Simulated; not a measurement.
# Optical response of CdTe

CdTe (space group F4̄3m, No. 216), a = 6.410 Å. The response was computed with r²SCAN, from independent transitions between the bands, on a mesh of 8 × 8 × 8 k-points, with Gaussian lines of 0.17 eV full width.

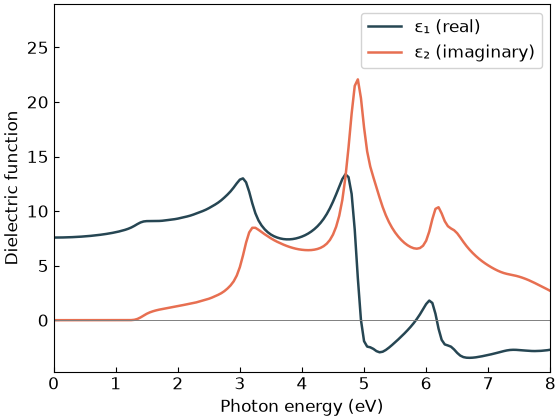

## Exercises

1. What refractive index does the plot give for light well below the gap?
2. At which photon energy is ε₂ largest?

## Answers

1. √7.57 = 2.75.
2. At 4.9 eV.

Weak waves in the curves can still stem from the k-mesh. Excitons are missing, so measured absorption is stronger near its onset. Local fields are left out too. Two errors of the gap work against each other: r²SCAN as a rule makes it too small, and leaving out spin–orbit coupling, which is sizeable for Te, as a rule makes it too large.

Run time: 21 s on 4 threads of AMD EPYC 7R43 (Zen 3), shared host (SCF and optical response, r2SCAN, CdTe, 2 atoms, k-mesh 6×6×6, cutoff 500 eV, dense mesh 8×8×8).
